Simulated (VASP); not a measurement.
# Band structure of TiC

Khamrabaevite (TiC) (space group Fm3̄m, No. 225), a = 4.328 Å. These bands were taken from a PBE calculation by VASP (15 × 15 × 15 k-points). Zero is the Fermi level.

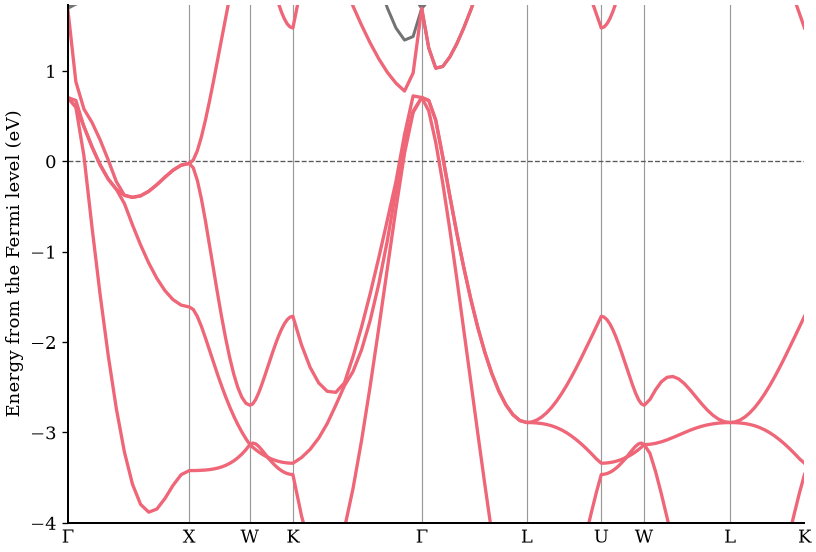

Four bands cross the Fermi level on these lines, so there is no gap. The lowest of them runs from −5.84 eV at L to 0.70 eV at Γ. Another, higher up, runs from −3.34 eV at K and U to 0.70 eV at Γ.

The run (VASP, SCF and bands, PBE, TiC, 2 atoms, k-mesh 15×15×15, cutoff 520 eV) took 30 s on 2 MPI ranks of Intel Xeon Platinum 8259CL at 2.50GHz (Skylake/Cascade Lake), shared host.
